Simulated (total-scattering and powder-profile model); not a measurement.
# Thermal motion in the pair distribution function of NaTiO₂

NaTiO₂ (space group R3̄m, No. 166), a = 3.013 Å and c = 16.197 Å (computed by DFT). G(r) was computed for neutrons from the same positions with three strengths of thermal motion, and cut at Q = 40 Å⁻¹.

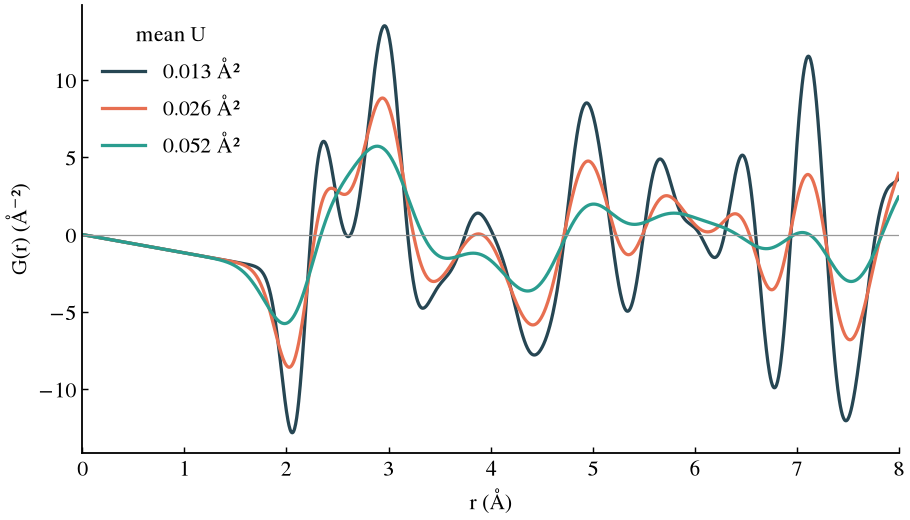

The highest peak shown, at 2.96 Å, sinks from 13.5 to 5.7 Å⁻² as the mean square displacement of the atoms (along one direction) goes from 0.013 to 0.052 Å². A pair's distance spreads by the displacements of both atoms, so its peak has the variance Uᵢ + Uⱼ; the number of pairs, and with it the area, stays. The model lets near neighbours move partly together, which keeps the first peaks sharper than the far ones. The run says nothing on whether this crystal structure is the stable one.
